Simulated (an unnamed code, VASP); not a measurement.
# LaSb2Au in two plane-wave programs

Wanted: the spread between two codes on one cell, functional and k mesh.

Calculated with the unnamed code; plane waves, with VASP 6.6.1 beside it; relaxation of cell and atoms at r2SCAN with D4.

### 1. Set-up

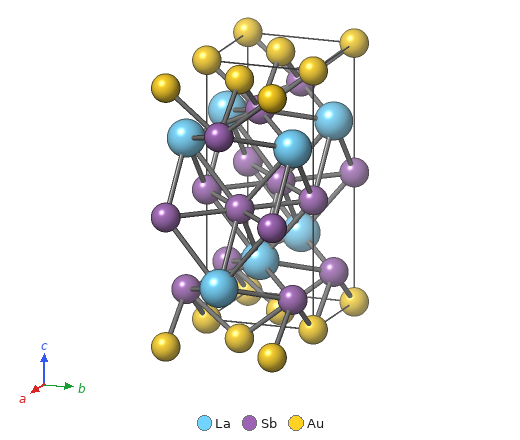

The cell as given, slightly off an axis (lanthanum blue, antimony purple, gold yellow). 2×1×1 cells are drawn. Some periodic images of atoms are drawn too.

Coordinates:

```cif
data_structure
_symmetry_space_group_name_H-M 'P4/nmm:1'
_symmetry_Int_Tables_number 129
_cell_length_a 4.4360
_cell_length_b 4.4360
_cell_length_c 10.4320
_cell_angle_alpha 90.000
_cell_angle_beta 90.000
_cell_angle_gamma 90.000
_cell_volume 205.28
loop_
_atom_site_label
_atom_site_type_symbol
_atom_site_symmetry_multiplicity
_atom_site_Wyckoff_symbol
_atom_site_fract_x
_atom_site_fract_y
_atom_site_fract_z
_atom_site_occupancy
La1 La 2 c 0.50000 0.00000 0.75315 1
Sb1 Sb 2 c 0.50000 0.00000 0.16940 1
Sb2 Sb 2 b 0.00000 0.00000 0.50000 1
Au1 Au 2 a 0.00000 0.00000 0.00000 1
```

### 2. The unnamed code: relaxation of cell and atoms, r2SCAN with D4

The unnamed code runs on its default PAW (the set named soft_2) files.

The relaxed volume is the usual yardstick between codes: its relative difference is about their pressure difference at one cell divided by the bulk modulus.

input.yaml

```yaml
crystal:
  lattice:
    - [4.436, 0.0, 0.0]
    - [0.0, 4.436, 0.0]
    - [0.0, 0.0, 10.432]
  atoms:
    - { symbol: La, position: [0.5, 0.0, 0.75315] }
    - { symbol: La, position: [0.0, 0.5, 0.24685] }
    - { symbol: Sb, position: [0.5, 0.0, 0.1694] }
    - { symbol: Sb, position: [0.0, 0.5, 0.8306] }
    - { symbol: Sb, position: [0.0, 0.0, 0.5] }
    - { symbol: Sb, position: [0.5, 0.5, 0.5] }
    - { symbol: Au, position: [0.0, 0.0, 0.0] }
    - { symbol: Au, position: [0.5, 0.5, 0.0] }
hamiltonian:
  xc: r2scan
  pseudopotentials: { kind: paw }
  dispersion: d4
kpoints:
  mp_grid: { grid: [5, 5, 2] }
scf:
  occupations: { method: fermi_dirac, width: 0.05 }
relax:
  f_tol: 0.01
  max_steps: 60
  cell: { stress_tol: 0.05 }
output:
  forces: true
  stress: true
```

On the command line:

```bash
$ dft run input.yaml --threads 4 --pin off --max-ram 9216MiB --backend cpu --events-out ev --progress --plain --runs-dir out
```

Numbers of over 12 decimals in the logs are rounded to 6 here.

Log:

```text
Engine: dft, aarch64-unknown-linux-gnu
Pseudopotentials: kind: paw
Pseudopotential: La, paw, valence charge 11, recommended cutoff 500 eV (meta_gga), La.paw
Pseudopotential: Sb, paw, valence charge 15, recommended cutoff 500 eV (meta_gga), Sb.paw
Pseudopotential: Au, paw, valence charge 19, recommended cutoff 500 eV (meta_gga), Au.paw
Functional definition: r2SCAN
  parameter k0 = 0.174
  parameter k1 = 0.065
  parameter a1 = 4.9479
  exchange = r2scan_x(k0 = k0, k1 = k1, a1 = a1)
  correlation = r2scan_c
Crystal: 8 atoms, lattice volume = 205.282 Å³
Basis set: ecut = 500 eV, 5187 PW (Γ), exchange–correlation on 144×144×320 points (64 copies of the dense FFT grid, shifted against one another)
Bands: 72, of which v1, the nominal top of the filled ones, is band 60 counted from 1 (59 counted from 0)
Symmetry: 16 space group operations
Space group: P4/nmm (ITA 129), of the structure as read, at distance tolerance 5.9e-5 Å
k-points: 12 of 50
Non-local potential: La, projectors of the file, l = 0: 3, l = 1: 2, l = 2: 2, l = 3: 3
Non-local potential: Sb, projectors of the file, l = 0: 2, l = 1: 2, l = 2: 2, l = 3: 2
Non-local potential: Au, projectors of the file, l = 0: 3, l = 1: 2, l = 2: 2, l = 3: 1
PAW form: soft (Blöchl's): semilocal exchange-correlation on the pseudo side does not see the compensation charge
PAW frozen core: La, regenerated for the run's functional (the file was generated under x = pbe(κ = 0.804, μ = 0.219515), c = pbe(β = 0.066725))
PAW frozen core: Sb, regenerated for the run's functional (the file was generated under x = pbe(κ = 0.804, μ = 0.219515), c = pbe(β = 0.066725))
PAW frozen core: Au, regenerated for the run's functional (the file was generated under x = pbe(κ = 0.804, μ = 0.219515), c = pbe(β = 0.066725))
PAW one-centre angular grid: La, 974 points (default); XC on 160 Gauss nodes
PAW one-centre angular grid: Sb, 590 points (default); XC on 160 Gauss nodes
PAW one-centre angular grid: Au, 590 points (default); XC on 160 Gauss nodes
Initial density: superposition of atomic densities (neutral atoms: chi_scale 0, normalization atom), corrected by the library's trained network
Initial wavefunctions: pseudopotential atomic-orbital guess
Functional: x = r2scan, c = r2scan; τ floored in thin density (d = 2e-4 eV/Å³)
SCF iter   1: F=—  HF=-64860.917882 eV  |F-HF|=—  |Δ(HF+E_count)|=         —  Δρ=9.63e-3  dr2=4.00e-1  dr2_τ=2.59e-2  ethr=1.77e-3  ⟨swp⟩=7.5  Hψ=3346  notcnv=0  defer=4
preconditioner: auto → Kerker (q_TF=auto, 2.495 Å⁻¹)  [metal: Δε(μ)=0.077 eV  Ē_g=9.607 eV  σ=0.050 eV  W_gap=0.36  n_scr=56 (ndim 8)  ℏωp=20.1 eV  f_vac=0.000  D(μ)=4.02/eV (n_scr^D=26)]
SCF iter   2: F=—  HF=-64861.042485 eV  |F-HF|=—  |Δ(HF+E_count)|=   1.25e-1  Δρ=4.89e-3  dr2=1.47e-1  dr2_τ=3.81e-3  ethr=3.33e-4  ⟨swp⟩=3.7  Hψ=1513  notcnv=0  defer=72
SCF iter   3: F=—  HF=-64861.024729 eV  |F-HF|=—  |Δ(HF+E_count)|=   1.78e-2  Δρ=1.27e-3  dr2=1.73e-2  dr2_τ=5.70e-4  ethr=1.23e-4  ⟨swp⟩=4.8  Hψ=1371  notcnv=0  defer=72
SCF iter   4: F=—  HF=-64861.023798 eV  |F-HF|=—  |Δ(HF+E_count)|=   9.31e-4  Δρ=4.43e-4  dr2=2.85e-3  dr2_τ=4.20e-5  ethr=1.44e-5  ⟨swp⟩=3.0  Hψ=1482  notcnv=0  defer=72
SCF iter   5: F=—  HF=-64861.023794 eV  |F-HF|=—  |Δ(HF+E_count)|=   4.00e-6  Δρ=1.83e-4  dr2=3.69e-4  dr2_τ=9.86e-6  ethr=2.38e-6  ⟨swp⟩=2.2  Hψ=1261  notcnv=0  defer=68
SCF iter   6: F=—  HF=-64861.023790 eV  |F-HF|=—  |Δ(HF+E_count)|=   3.84e-6  Δρ=7.91e-5  dr2=4.86e-5  dr2_τ=8.51e-7  ethr=3.07e-7  ⟨swp⟩=2.0  Hψ=1390  notcnv=0  defer=68
SCF iter   7: F=—  HF=-64861.023804 eV  |F-HF|=—  |Δ(HF+E_count)|=   1.43e-5  Δρ=3.11e-5  dr2=7.31e-6  dr2_τ=7.71e-8  ethr=4.05e-8  ⟨swp⟩=2.0  Hψ=957  notcnv=0  defer=68
SCF iter   8: F=—  HF=-64861.023805 eV  |F-HF|=—  |Δ(HF+E_count)|=   3.32e-7  Δρ=8.70e-6  dr2=2.87e-7  dr2_τ=7.13e-9  ethr=6.09e-9  ⟨swp⟩=2.0  Hψ=1209  notcnv=0  defer=68
SCF iter   9: F=-64861.023805 eV  HF=-64861.023805 eV  |F-HF|=2.77e-8  |Δ(HF+E_count)|=   1.62e-8  Δρ=4.20e-6  dr2=7.35e-8  dr2_τ=1.68e-9  ethr=8.33e-11  ⟨swp⟩=5.2  Hψ=3599  notcnv=0
SCF 1 converged in 9 iterations: F = -64861.023805 eV  dr2 = 7.35e-8
  greatest PAW one-centre occupation: 1.003 electrons in one spin orbital (limit 2), on the Au atom at site 7 (counted from 0), in its partial waves of l = 0
relax step   1: F+E_penalty+E_count = -64861.02380477 eV  Δ(F+E_penalty+E_count) = +0.000e0 eV  max|allowed force component| = 5.493e-1 eV/Å  Δτ_max = 0.0000 Å  P = +1.897 GPa  Ω = 205.282 Å³  (9 SCF iters, dr2 threshold 1.00e-7 eV, accepted)
[...]
relax step   2: F+E_penalty+E_count = -64861.02673147 eV  Δ(F+E_penalty+E_count) = -2.927e-3 eV  max|allowed force component| = 3.822e-1 eV/Å  Δτ_max = 0.1442 Å  P = -2.093 GPa  Ω = 214.898 Å³  energy of the carried Pulay correction = -1.741e-3 eV  (9 SCF iters, dr2 threshold 8.00e-7 eV, accepted)
[...]
relax step   3: F+E_penalty+E_count = -64861.09238531 eV  Δ(F+E_penalty+E_count) = -6.565e-2 eV  max|allowed force component| = 2.714e-2 eV/Å  Δτ_max = 0.0588 Å  P = -0.226 GPa  Ω = 209.983 Å³  energy of the carried Pulay correction = -8.610e-4 eV  (8 SCF iters, dr2 threshold 8.00e-7 eV, accepted)
[...]
relax step   4: F+E_penalty+E_count = -64861.09336490 eV  Δ(F+E_penalty+E_count) = -9.796e-4 eV  max|allowed force component| = 7.769e-3 eV/Å  Δτ_max = 0.0027 Å  P = +0.015 GPa  Ω = 209.427 Å³  energy of the carried Pulay correction = -7.602e-4 eV  (6 SCF iters, dr2 threshold 2.18e-7 eV, accepted)
[...]
relax step   5: F+E_penalty+E_count = -64861.09358732 eV  Δ(F+E_penalty+E_count) = -2.224e-4 eV  max|allowed force component| = 3.692e-3 eV/Å  Δτ_max = 0.0028 Å  P = +0.037 GPa  Ω = 209.442 Å³  energy of the carried Pulay correction = -7.629e-4 eV  (6 SCF iters, dr2 threshold 2.12e-8 eV, accepted)
[...]
relax step   6: F+E_penalty+E_count = -64861.09361654 eV  Δ(F+E_penalty+E_count) = -2.922e-5 eV  max|allowed force component| = 2.010e-3 eV/Å  Δτ_max = 0.0013 Å  P = +0.010 GPa  Ω = 209.540 Å³  energy of the carried Pulay correction = -7.806e-4 eV  (6 SCF iters, dr2 threshold 1.20e-8 eV, accepted)
[...]
relax step   7: F+E_penalty+E_count = -64861.09442929 eV  Δ(F+E_penalty+E_count) = -8.127e-4 eV  max|allowed force component| = 2.041e-3 eV/Å  Δτ_max = 0.0000 Å  P = +0.013 GPa  Ω = 209.540 Å³  stress off target by 1.58e-2 GPa  SCF on the basis re-selected at this cell (its energy is not comparable with the rows above)  (7 SCF iters)
basis re-selected at this cell: Δ(F+E_penalty+E_count) = -8.127e-4 eV, ΔP = +0.003 GPa vs the last step (what re-selecting the basis moved, of the pressure what is left beyond the Pulay correction that the steps carried, after the strain that the cell walked since its last selection, with what the two solves' SCF thresholds leave and, on support functions, any second-order correction that the steps lacked; it is no m [...]
SCF converged after 7 iterations
Free energy (F): -64861.094429 eV
Harris-Foulkes:  -64861.094429 eV  (|F-HF|=0.00e0)
Internal energy: -64861.064853 eV  (E = F + TS)
E sigma→0 (E₀):  -64861.079641 eV
Entropy (-TS):   -0.029576 eV (-3.697 meV/atom)
Fermi energy:    12.917036 eV
--- Per-component energies (eV) ---
  E_band       = -1313.082528
  E_kinetic    = 2423.364955
  E_local      = -13639.911004  (includes V_loc(G=0)·N_el)
  E_nonlocal   = 1793.996137
  E_hartree    = 6142.301736
  E_xc         = -1212.772343
  E_vxc        = -1349.851661  (∫ρ·V_xc dr)
  E_paw        = -48749.978072  (= ΣΔE_a)
  E_vpaw       = -2911.577326  (= ΣTr[D̂ρ^β])
  E_aug_tail   = 0.001456  (compensation charges beyond the density's cutoff)
  E_vtau       = 86.291457  (kinetic-family band-sum trace: ∫τ·v_τ [+ j·A + Jᵃ·Aᵃ] dr)
  E_ewald      = -11618.519061
  E_disp       = -1.357182  (pairwise vdW)
  E_core_change = 1.808525  (= ΣΔE_core)
  E_smearing   = -0.029576  (= −TS)
  E_closure    = -0.000000  (closes the sum)
  Σ components = -64861.094429   (vs F -64861.094429, Δ=0.00e0)
--- Forces (eV/Å), atoms counted from 1 ---
  atom   1  La     0.00000000     0.00000000     0.00082215
  atom   2  La     0.00000000     0.00000000    -0.00082215
  atom   3  Sb     0.00000000     0.00000000     0.00204135
  atom   4  Sb     0.00000000     0.00000000    -0.00204135
  atom   5  Sb     0.00000000     0.00000000    -0.00000000
  atom   6  Sb     0.00000000     0.00000000     0.00000000
  atom   7  Au     0.00000000     0.00000000     0.00000000
  atom   8  Au     0.00000000     0.00000000     0.00000000
  max |Σ_I F_I| component: 0.00e0 eV/Å
--- Stress (GPa, compression-positive) ---
        0.010887       0.000000       0.000000
        0.000000       0.010887       0.000000
        0.000000       0.000000       0.015822
  P = ⅓ Tr σ = 0.0125 GPa (0.125 kbar)
--- Relaxed structure (6 steps of the walk, 6 accepted, 1 SCFs on fresh bases) ---
  F+E_penalty+E_count = -64861.09442929 eV   max|allowed force component| = 2.041e-3 eV/Å   (the final SCF, on the basis selected at the relaxed cell)
  cell:  # Å, volume = 209.5398 Å³
    - [4.451402, 0, 0.0]
    - [0, 4.451402, 0.0]
    - [0.0, 0.0, 10.574817]
  atoms:
    - { symbol: La, position: [0.5, 0, 0.744564] }
    - { symbol: La, position: [0, 0.5, 0.255436] }
    - { symbol: Sb, position: [0.5, 0, 0.168440] }
    - { symbol: Sb, position: [0, 0.5, 0.831560] }
    - { symbol: Sb, position: [0, 0, 0.5] }
    - { symbol: Sb, position: [0.5, 0.5, 0.5] }
    - { symbol: Au, position: [0, 0, 1.0652868355038761e-19] }
    - { symbol: Au, position: [0.5, 0.5, 1.0652868355038739e-19] }
```

Elapsed: 83 s, on 4 threads of Arm Neoverse N1, shared host; peak memory 1.2 GiB.

(Continued in part 2 of 2.)

[Lines on the potential files, build, host, timing and source positions are cut from VASP's logs without a mark.]

[Logs are printed without paths, hosts, clocks, repeated set-up lines and the standing remarks that a program may print on its own settings, such as how far it seeks lower states.]

[Hosts, paths, dates, database ids (printed as entryN), source tags and the programs' standing remarks are cut or masked in the printed files.]
